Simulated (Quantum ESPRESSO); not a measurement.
# SrO: crystal structure

SrO in the hexagonal space group P6₃/mmc, a = 4.187 Å and c = 5.046 Å. The picture shows the structure after relaxing cell and atoms with LDA in Quantum ESPRESSO.

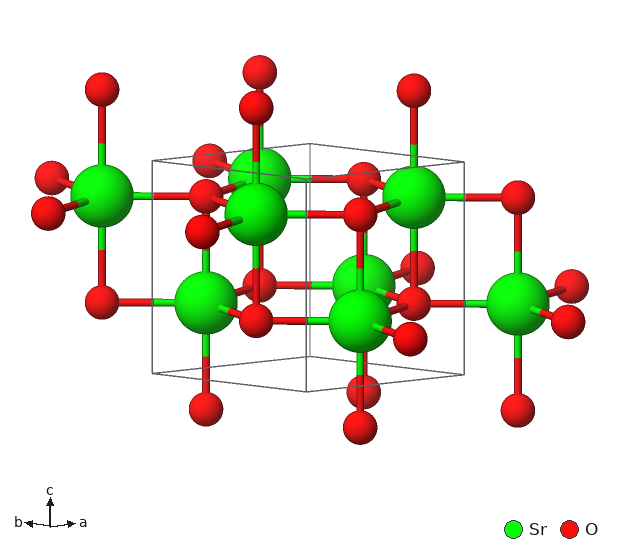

The frame is the conventional cell. Atoms beyond the cell are drawn where they complete the neighbours of those inside.

Around each Sr lie five O, at the corners of a trigonal bipyramid, 2.42–2.52 Å away. The SrO₅ trigonal bipyramids share edges and corners with one another. Each O is bound to five Sr. The bonds link all atoms into one three-dimensional net.

The conventional cell holds 2 formula units in 76.6 Å³, which makes a density of 4.49 g/cm³. This is not the usual form of SrO, which has the space group Fm3̄m.

Measured cost: 2.4 min on 4 MPI ranks of Arm Neoverse V2, shared host (Quantum ESPRESSO's pw.x, cell relaxation, LDA, SrO, 4 atoms, k-mesh 6×6×6, cutoff 84 Ry).

[This study's Quantum ESPRESSO runs used version 7.5.]
